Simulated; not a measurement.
# ZrO2 (P2_1/c): the host for defect calculations, part 2 of 2

Before any defect goes in: ZrO2 (P2_1/c) at rest, and how it screens a charge.

Plane-wave PAW DFT, PBEsol; relaxation of the host's cell and atoms; PAW set soft_1 (the session's first sound run).

So far. Step 3 (Dielectric tensors of the host): The principal values of the electronic dielectric tensor are 5.00, 5.46 and 5.47. The principal values of the static dielectric tensor are 16.87, 21.49 and 23.57.

### 4. Defect free supercell relaxed in its symmetry

This step: plane-wave PAW DFT, PBEsol; relaxation of the defect-free supercell in its symmetry; PAW set soft_1.

System of this step: ZrO2 (P2_1/c). The cell holds 192 atoms: 64 Zr and 128 O. Its edges and angles: a = 14.860 Å, b = 13.458 Å, c = 14.622 Å, α = 63.7°, β = 65.4°, γ = 61.9°.

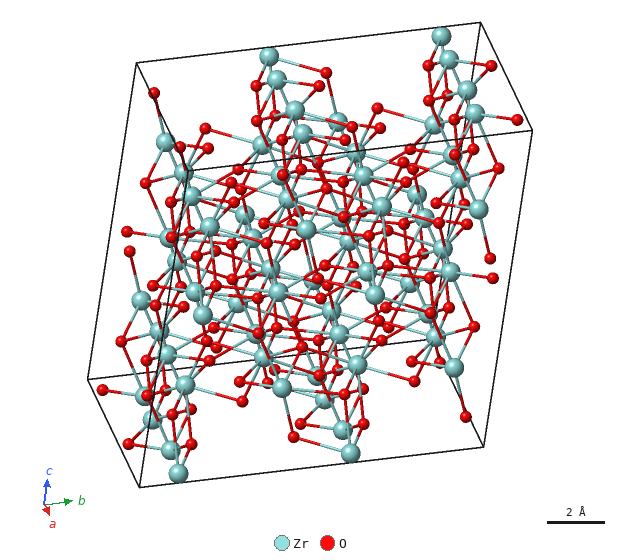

The cell of this step (zirconium light teal, oxygen red).

pristine.symmetric/input.yaml

```yaml
crystal:
  lattice:
    - [-1.7533992534, 10.4224558418, 10.4458632085]
    - [8.5024173792, 0.0, 10.4316382083]
    - [10.2558166326, 10.4224558418, -0.0142250002]
  atoms:
    - { symbol: Zr, position: [0.0061016193, 0.3891615464, 0.4722625668] }
    - { symbol: Zr, position: [0.2561016193, 0.1391615464, 0.2222625668] }
    - { symbol: Zr, position: [0.0277374332, 0.1175257324, 0.2438983807] }
    - { symbol: Zr, position: [0.2777374332, 0.3675257324, 0.4938983807] }
    - { symbol: Zr, position: [0.2222625668, 0.1324742676, 0.0061016193] }
    - { symbol: Zr, position: [0.4722625668, 0.3824742676, 0.2561016193] }
    - { symbol: Zr, position: [0.2438983807, 0.3608384536, 0.2777374332] }
    - { symbol: Zr, position: [0.4938983807, 0.1108384536, 0.0277374332] }
    - { symbol: O, position: [0.2337233564, 0.1869501572, 0.3480389086] }
    - { symbol: O, position: [0.4837233564, 0.4369501572, 0.0980389086] }
    - { symbol: O, position: [0.1519610914, 0.0187124221, 0.0162766436] }
    - { symbol: O, position: [0.4019610914, 0.2687124221, 0.2662766436] }
    - { symbol: O, position: [0.1817166488, 0.3285270194, 0.4471423734] }
    - { symbol: O, position: [0.4317166488, 0.0785270194, 0.1971423734] }
    - { symbol: O, position: [0.1971423734, 0.0426139584, 0.1817166488] }
    - { symbol: O, position: [0.4471423734, 0.2926139584, 0.4317166488] }
    - { symbol: O, position: [0.0528576267, 0.2073860416, 0.0682833512] }
    - { symbol: O, position: [0.3028576266, 0.4573860416, 0.3182833512] }
    - { symbol: O, position: [0.0682833512, 0.4214729806, 0.3028576266] }
    - { symbol: O, position: [0.3182833512, 0.1714729806, 0.0528576267] }
    - { symbol: O, position: [0.0980389086, 0.2312875779, 0.2337233564] }
    - { symbol: O, position: [0.3480389086, 0.4812875779, 0.4837233564] }
    - { symbol: O, position: [0.0162766436, 0.0630498428, 0.4019610914] }
    - { symbol: O, position: [0.2662766436, 0.3130498428, 0.1519610914] }
    - { symbol: Zr, position: [0.0061016193, 0.3891615464, 0.9722625668] }
    - { symbol: Zr, position: [0.2561016193, 0.1391615464, 0.7222625668] }
    - { symbol: Zr, position: [0.0277374332, 0.1175257324, 0.7438983807] }
    - { symbol: Zr, position: [0.2777374332, 0.3675257324, 0.9938983807] }
    - { symbol: Zr, position: [0.2222625668, 0.1324742676, 0.5061016193] }
    - { symbol: Zr, position: [0.4722625668, 0.3824742676, 0.7561016193] }
[... 156 atom lines left out ...]
    - { symbol: O, position: [0.5682833512, 0.9214729806, 0.8028576266] }
    - { symbol: O, position: [0.8182833512, 0.6714729806, 0.5528576266] }
    - { symbol: O, position: [0.5980389086, 0.7312875779, 0.7337233564] }
    - { symbol: O, position: [0.8480389086, 0.9812875779, 0.9837233564] }
    - { symbol: O, position: [0.5162766436, 0.5630498428, 0.9019610914] }
    - { symbol: O, position: [0.7662766436, 0.8130498428, 0.6519610914] }
basis:
  ecutwfc: 420
  xc_grid: 2
hamiltonian:
  xc: pbesol
  pseudopotentials: { kind: paw, paw: { folder: soft_1 }, xc_functional: pbe }
kpoints:
  mp_grid: { grid: [1, 1, 1] }
scf:
  occupations: { method: fermi_dirac, width: 0.01 }
  max_iter: 100
  lower_state_search: "off"
output:
  forces: true
relax:
  f_tol: 0.015
  max_steps: 60
  escape_saddle: false
checkpoint:
  write: "../pristine.symmetric.run"
  compress: false
  write_wavefunctions: false
  write_every: 100000
```

Run with:

```console
$ dft run input.yaml --threads 32 --pin off --max-ram 84787MiB --backend cuda --events-out ev --progress --plain --runs-dir out --max-vram 78GiB
```

Numbers of over 12 decimals in the logs are rounded to 6 here.

The log of the run:

```text
[...]
device memory: the entry about to start is reckoned to put 7.0 GiB on a device that reports 171.3 GiB free (of which the cap on the GPU budget leaves the run 78.0 GiB)
GPU FFT provider: cuFFT
GPU libraries: cuBLAS 13.8.1, cuFFT 12.4.0, cuSOLVER 12.3.2
GPU matrix products: emulated (plane waves: as basis.precision tells), large ones in fixed point in workspaces of 1.00 GiB
Crystal: 192 atoms, lattice volume = 2232.613 Å³
Basis set: ecut = 420 eV, 43657 PW (Γ), exchange–correlation on 200×180×200 points (8 copies of the dense FFT grid, shifted against one another)
Bands: 960, of which v1, the nominal top of the filled ones, is band 768 counted from 1 (767 counted from 0)
Symmetry: 64 space group operations
[...]
k-points: 1
[...]
GPU buffer pool allocated for 900000 grid points (all kernels)
GPU transforms: local potential and band sums: pruned to the plane-wave sphere, on 100×90×100
[...]
SCF iter   1: F=—  HF=-336378.349122 eV  |Δ(HF+E_count)|=         —  Δρ=5.20e-2  dr2=5.50e1  Hψ=3465
[...]
SCF iter   9: F=-336371.501896 eV  HF=-336371.501895 eV  |Δ(HF+E_count)|=   2.22e-5  Δρ=4.92e-6  dr2=5.90e-7  Hψ=2871
SCF 1 converged in 9 iterations: F = -336371.501896 eV  dr2 = 5.90e-7
[...]
relax step   1: F+E_penalty+E_count = -336371.50189558 eV  Δ(F+E_penalty+E_count) = +0.000e0 eV  max|allowed force component| = 4.612e-3 eV/Å  Δτ_max = 0.0000 Å  (9 SCF iters, dr2 threshold 5.63e-6 eV, accepted)
[...]
SCF iter   4: F=-336371.501896 eV  HF=-336371.501896 eV  |Δ(HF+E_count)|=   1.16e-8  Δρ=4.32e-7  dr2=1.89e-9  Hψ=2242
SCF 2 converged in 4 iterations: F = -336371.501896 eV  dr2 = 1.89e-9
relax step   2: F+E_penalty+E_count = -336371.50189568 eV  Δ(F+E_penalty+E_count) = -9.494e-8 eV  max|allowed force component| = 4.603e-3 eV/Å  Δτ_max = 0.0000 Å  (4 SCF iters, accepted)
SCF converged after 4 iterations
Free energy (F): -336371.501896 eV
[...]
Internal energy: -336371.501896 eV  (E = F + TS)
E sigma→0 (E₀):  -336371.501896 eV
Fermi energy:    12.241150 eV
[...]
--- Forces (eV/Å), atoms counted from 1 ---
  atom   1  Zr     0.00167750     0.00162976     0.00318931
  atom   2  Zr     0.00167750     0.00162976     0.00318931
  atom   3  Zr     0.00167750    -0.00162976     0.00318931
  atom   4  Zr     0.00167750    -0.00162976     0.00318931
  atom   5  Zr    -0.00167750     0.00162976    -0.00318931
  atom   6  Zr    -0.00167750     0.00162976    -0.00318931
  [... 186 more lines of this table ...]
  max |Σ_I F_I| component: 6.43e-17 eV/Å
--- Relaxed structure (2 steps of the walk, 2 accepted, 0 SCFs on fresh bases) ---
  F+E_penalty+E_count = -336371.50189568 eV   max|allowed force component| = 4.603e-3 eV/Å
  atoms:
    - { symbol: Zr, position: [0.006102, 0.389162, 0.472263] }
    - { symbol: Zr, position: [0.256102, 0.139162, 0.222263] }
    - { symbol: Zr, position: [0.027737, 0.117526, 0.243898] }
    - { symbol: Zr, position: [0.277737, 0.367526, 0.4938983807] }
    - { symbol: Zr, position: [0.2222625668, 0.132474, 0.006102] }
    - { symbol: Zr, position: [0.472263, 0.382474, 0.2561016193] }
  [... 186 more lines of this table ...]
```

Run time: 3.2 s. Hardware: 1 × NVIDIA GB200 with 32 threads of Arm Neoverse V2, shared host; peak memory 1.3 GiB; 7.7 s of CPU time.

No atom moved by 0.005 Å in the relaxation.

### 5. Defect free supercell relaxed from displaced atoms

This step: plane-wave PAW DFT, PBEsol; relaxation of the defect-free supercell from random displacements, a test of the host's stability; PAW set soft_1.

pristine.rattled/input.yaml, as its differences from pristine.symmetric/input.yaml of step 4:

```diff
@@ -59,6 +59,6 @@
   f_tol: 0.015
-  max_steps: 60
-  escape_saddle: false
+  max_steps: 120
+  random_displacement: { amplitude: 0.06, seed: 2366 }
 checkpoint:
-  write: "../pristine.symmetric.run"
+  write: "../pristine.rattled.run"
   compress: false
```

The log of the run:

```text
[...]
Crystal: 192 atoms, lattice volume = 2232.613 Å³
Basis set: ecut = 420 eV, 43657 PW (Γ), exchange–correlation on 200×180×200 points (8 copies of the dense FFT grid, shifted against one another)
Bands: 960, of which v1, the nominal top of the filled ones, is band 768 counted from 1 (767 counted from 0)
Symmetry: 1 space group operations
k-points: 1
[...]
SCF iter   1: F=—  HF=-336373.611706 eV  |Δ(HF+E_count)|=         —  Δρ=5.28e-2  dr2=5.71e1  Hψ=3461
[...]
SCF iter   2: F=—  HF=-336368.306604 eV  |Δ(HF+E_count)|=    5.31e0  Δρ=3.08e-2  dr2=1.85e1  Hψ=1112
[...]
SCF iter  10: F=-336365.956608 eV  HF=-336365.956608 eV  |Δ(HF+E_count)|=   7.58e-7  Δρ=6.64e-6  dr2=9.85e-7  Hψ=2501
SCF 1 converged in 10 iterations: F = -336365.956608 eV  dr2 = 9.85e-7
[...]
relax step   1: F+E_penalty+E_count = -336365.95660839 eV  Δ(F+E_penalty+E_count) = +0.000e0 eV  max|allowed force component| = 2.335e0 eV/Å  Δτ_max = 0.0000 Å  (10 SCF iters, dr2 threshold 5.63e-6 eV, accepted)
[...]
relax step   2: F+E_penalty+E_count = -336369.72877532 eV  Δ(F+E_penalty+E_count) = -3.772e0 eV  max|allowed force component| = 1.199e0 eV/Å  Δτ_max = 0.1320 Å  (7 SCF iters, dr2 threshold 1.00e-4 eV, accepted)
relax step   3: F+E_penalty+E_count = -336371.49700603 eV  Δ(F+E_penalty+E_count) = -1.768e0 eV  max|allowed force component| = 4.735e-2 eV/Å  Δτ_max = 0.0873 Å  (6 SCF iters, dr2 threshold 8.98e-5 eV, accepted)
relax step   4: F+E_penalty+E_count = -336371.49703666 eV  Δ(F+E_penalty+E_count) = -3.063e-5 eV  max|allowed force component| = 4.746e-2 eV/Å  Δτ_max = 0.0000 Å  (5 SCF iters, accepted)
[...]
SCF iter   1: F=—  HF=-336371.500807 eV  |Δ(HF+E_count)|=         —  Δρ=4.73e-4  dr2=3.19e-3  Hψ=1626
[...]
SCF iter   2: F=—  HF=-336371.500404 eV  |Δ(HF+E_count)|=   4.03e-4  Δρ=2.56e-4  dr2=9.30e-4  Hψ=1104
[...]
SCF iter   7: F=-336371.502182 eV  HF=-336371.502182 eV  |Δ(HF+E_count)|=   5.11e-8  Δρ=9.60e-7  dr2=1.82e-8  Hψ=2628
SCF 5 converged in 7 iterations: F = -336371.502182 eV  dr2 = 1.82e-8
[...]
relax step   5: F+E_penalty+E_count = -336371.50218244 eV  Δ(F+E_penalty+E_count) = -5.146e-3 eV  max|allowed force component| = 4.626e-3 eV/Å  Δτ_max = 0.0132 Å  (7 SCF iters, accepted)
SCF converged after 7 iterations
Free energy (F): -336371.502182 eV
[...]
Internal energy: -336371.502182 eV  (E = F + TS)
E sigma→0 (E₀):  -336371.502182 eV
Fermi energy:    12.239949 eV
[...]
--- Forces (eV/Å), atoms counted from 1 ---
  atom   1  Zr    -0.00046618     0.00277588     0.00210884
  atom   2  Zr    -0.00147867     0.00059913     0.00052454
  atom   3  Zr    -0.00022334     0.00015512     0.00066442
  atom   4  Zr     0.00063176    -0.00299585     0.00275416
  atom   5  Zr     0.00212420     0.00206645     0.00111727
  atom   6  Zr    -0.00426409     0.00025882     0.00223749
  [... 186 more lines of this table ...]
  max |Σ_I F_I| component: 2.17e-5 eV/Å
--- Relaxed structure (5 steps of the walk, 5 accepted, 0 SCFs on fresh bases) ---
  F+E_penalty+E_count = -336371.50218244 eV   max|allowed force component| = 4.626e-3 eV/Å
  atoms:
    - { symbol: Zr, position: [0.006101, 0.389114, 0.472214] }
    - { symbol: Zr, position: [0.256109, 0.139108, 0.222208] }
    - { symbol: Zr, position: [0.027724, 0.117510, 0.243806] }
    - { symbol: Zr, position: [0.277699, 0.367510, 0.493835] }
    - { symbol: Zr, position: [0.222249, 0.132369, 0.006081] }
    - { symbol: Zr, position: [0.472192, 0.382408, 0.256123] }
  [... 186 more lines of this table ...]
```

The job ended after 8.5 s (1 × NVIDIA GB200 with 32 threads; peak memory 1.3 GiB; 22 s of CPU time).

Step by step:

```csv
step,energy less that of the first step (eV),largest force component (eV/Å)
1,0.0000,2.3348
2,-3.7722,1.1987
3,-5.5404,0.0474
4,-5.5404,0.0475
5,-5.5456,0.0046
```

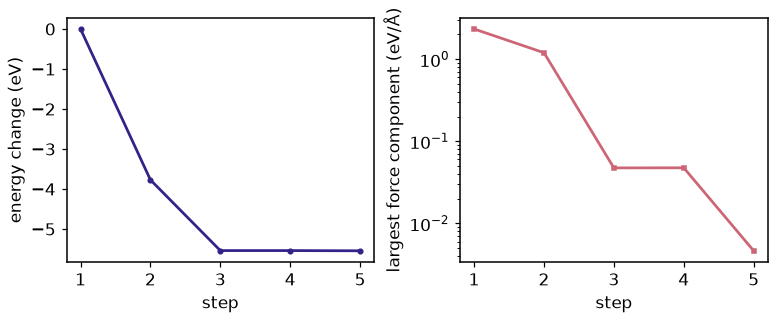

Energy and largest force along the relaxation.

The relaxation ends 29 meV an atom lower than the displaced start, with a largest force component of 0.0046 eV/Å.

### 6. Host on a dense mesh

This step: plane-wave PAW DFT, PBEsol; single point of the defect-free host, a test of the k-point sampling; PAW set soft_1.

System of this step: ZrO2 (P2_1/c). The structure is monoclinic, space group P2_1/c (No. 14). Conventional cell: a = 5.128 Å, b = 5.211 Å, c = 5.296 Å, α = 90.00°, β = 99.61°, γ = 90.00°. Nearest to Zr lie 7 O at 2.05 to 2.25 Å. Nearest to O lie 3 Zr at 2.05 to 2.15 Å. O has 4 Zr at 2.15 to 2.25 Å nearest. Farther neighbours and most contacts between anions are not listed.

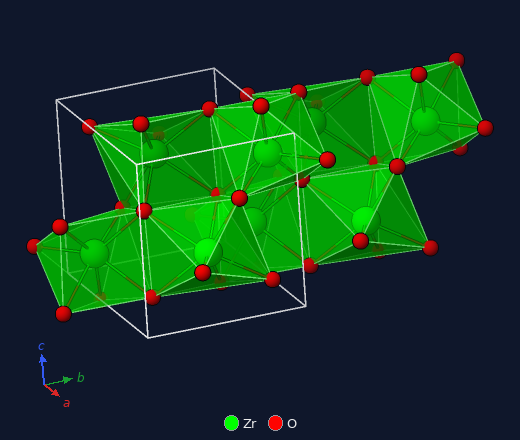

The cell of this step (zirconium green, oxygen red). 1×2×1 cells are drawn. Some periodic images of atoms are drawn too.

dense/input.yaml

```yaml
crystal:
  lattice:
    - [5.1279083163, 0.0, -0.0071125001]
    - [0.0, 5.2112279209, 0.0]
    - [-0.8766996267, 0.0, 5.2229316043]
  atoms:
    - { symbol: Zr, position: [0.7228482262, 0.956728372, 0.7905263313] }
    - { symbol: Zr, position: [0.7228482262, 0.543271628, 0.2905263313] }
    - { symbol: Zr, position: [0.2771517738, 0.456728372, 0.7094736687] }
    - { symbol: Zr, position: [0.2771517738, 0.043271628, 0.2094736687] }
    - { symbol: O, position: [0.0699781314, 0.1635245298, 0.8413470271] }
    - { symbol: O, position: [0.0699781314, 0.3364754702, 0.3413470271] }
    - { symbol: O, position: [0.5513387855, 0.2577180443, 0.0204873365] }
    - { symbol: O, position: [0.4486612145, 0.7577180443, 0.4795126635] }
    - { symbol: O, position: [0.5513387855, 0.2422819557, 0.5204873365] }
    - { symbol: O, position: [0.4486612145, 0.7422819557, 0.9795126635] }
    - { symbol: O, position: [0.9300218686, 0.6635245298, 0.6586529729] }
    - { symbol: O, position: [0.9300218686, 0.8364754702, 0.1586529729] }
basis:
  ecutwfc: 420
  xc_grid: 2
hamiltonian:
  xc: pbesol
  pseudopotentials: { kind: paw, paw: { folder: soft_1 }, xc_functional: pbe }
kpoints:
  mp_grid: { grid: [6, 6, 6] }
scf:
  occupations: { method: fermi_dirac, width: 0.01 }
  max_iter: 100
  lower_state_search: "off"
checkpoint:
  write: "../dense.run"
  compress: false
  write_wavefunctions: false
  write_every: 100000
```

The log of the run:

```text
[...]
GPU FFT provider: cuFFT
GPU libraries: cuBLAS 13.8.1, cuFFT 12.4.0, cuSOLVER 12.3.2
[...]
Crystal: 12 atoms, lattice volume = 139.538 Å³
Basis set: ecut = 420 eV, 2735 PW (Γ), exchange–correlation on 72×72×72 points (8 copies of the dense FFT grid, shifted against one another)
Bands: 60, of which v1, the nominal top of the filled ones, is band 48 counted from 1 (47 counted from 0)
Symmetry: 4 space group operations
[...]
k-points: 80 of 216
[...]
GPU buffer pool allocated for 46656 grid points (all kernels)
[...]
SCF iter   1: F=—  HF=-21023.644070 eV  |Δ(HF+E_count)|=         —  Δρ=5.20e-2  dr2=3.43e0  Hψ=17641
[...]
SCF iter   9: F=-21023.217648 eV  HF=-21023.217648 eV  |Δ(HF+E_count)|=   1.36e-6  Δρ=4.48e-6  dr2=3.27e-8  Hψ=13022
SCF 1 converged in 9 iterations: F = -21023.217648 eV  dr2 = 3.27e-8
[...]
SCF converged after 9 iterations
Free energy (F): -21023.217648 eV
[...]
Internal energy: -21023.217648 eV  (E = F + TS)
E sigma→0 (E₀):  -21023.217648 eV
Fermi energy:    12.242516 eV
[...]
```

Run time: 1.7 s. Hardware: 1 × NVIDIA GB200 with 32 threads; peak memory 0.95 GiB.

### 7. Defect free supercell at the zone centre

System of this step: ZrO2 (P2_1/c). The cell holds 192 atoms: 64 Zr and 128 O. Cell: a = 14.860 Å, b = 13.458 Å, c = 14.622 Å, α = 63.7°, β = 65.4°, γ = 61.9°.

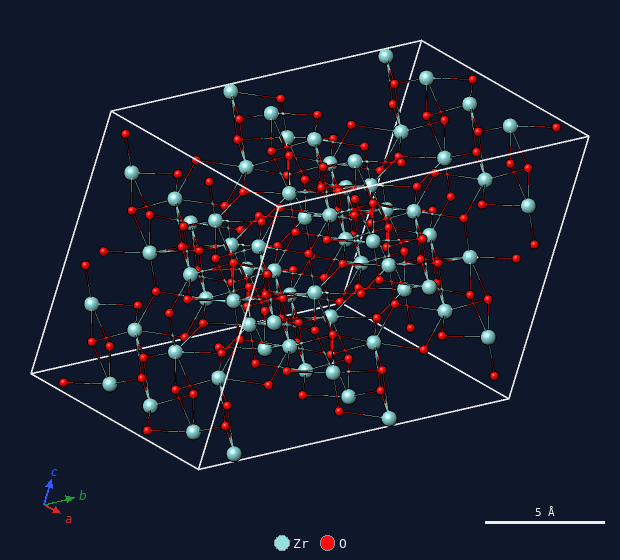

The cell of this step (zirconium light teal, oxygen red).

pristine.sampling_gamma/input.yaml, as its differences from pristine.rattled/input.yaml of step 5:

```diff
@@ -55,10 +55,4 @@
   lower_state_search: "off"
-output:
-  forces: true
-relax:
-  f_tol: 0.015
-  max_steps: 120
-  random_displacement: { amplitude: 0.06, seed: 2366 }
 checkpoint:
-  write: "../pristine.rattled.run"
+  write: "../pristine.sampling_gamma.run"
   compress: false
```

The log of the run:

```text
[...]
GPU FFT provider: cuFFT
GPU libraries: cuBLAS 13.8.1, cuFFT 12.4.0, cuSOLVER 12.3.2
[...]
Crystal: 192 atoms, lattice volume = 2232.613 Å³
Basis set: ecut = 420 eV, 43657 PW (Γ), exchange–correlation on 200×180×200 points (8 copies of the dense FFT grid, shifted against one another)
Bands: 960, of which v1, the nominal top of the filled ones, is band 768 counted from 1 (767 counted from 0)
Symmetry: 64 space group operations
[...]
k-points: 1
[...]
GPU buffer pool allocated for 900000 grid points (all kernels)
[...]
SCF iter   1: F=—  HF=-336378.349114 eV  |Δ(HF+E_count)|=         —  Δρ=5.20e-2  dr2=5.50e1  Hψ=3465
[...]
SCF iter  10: F=-336371.501896 eV  HF=-336371.501896 eV  |Δ(HF+E_count)|=   5.03e-7  Δρ=8.10e-7  dr2=1.74e-8  Hψ=2407
SCF 1 converged in 10 iterations: F = -336371.501896 eV  dr2 = 1.74e-8
[...]
SCF converged after 10 iterations
Free energy (F): -336371.501896 eV
[...]
Internal energy: -336371.501896 eV  (E = F + TS)
E sigma→0 (E₀):  -336371.501896 eV
Fermi energy:    12.241154 eV
[...]
```

The job ended after 2.2 s (1 × NVIDIA GB200 with 32 threads; peak memory 1.2 GiB; 4.4 s of CPU time).

### 8. Results

```
primitive cell vectors, lengths                                      : 5.128, 5.211, 5.296 Å
electronic dielectric constant                                       : principal values (5.00, 5.46, 5.47)
static dielectric constant                                           : principal values (16.87, 21.49, 23.57)
gap on the k-mesh of the response run (PBEsol)                       : 3.63 eV
supercell relaxed in its symmetry less the displaced and relaxed one : 0.000 eV
energy an atom at the zone centre alone less that on the dense mesh  : 0.000 eV
```

What this shows: Step 5: The energy fell by 5.546 eV from the randomly displaced start; the atoms end within 0.005 Å of the sites as typed. The displaced cell ends within 0.01 eV of the symmetric one relaxed in its symmetry, so no lower structure shows in this supercell. The k-mesh can miss the band edges, so this gap is an upper bound at this level. All at zero temperature.

[Logs are printed without paths, hosts, clocks, repeated set-up lines and the standing remarks that a program may print on its own settings, such as how far it seeks lower states.]

[Hosts, paths, dates, database ids (printed as entryN), source tags and the programs' standing remarks are cut or masked in the printed files.]

[Runs of the host that timed out are not shown.]

[For some hosts the program warned that the k-mesh of the response run may be too coarse for force constants and the static dielectric constant; such warnings are not always shown.]
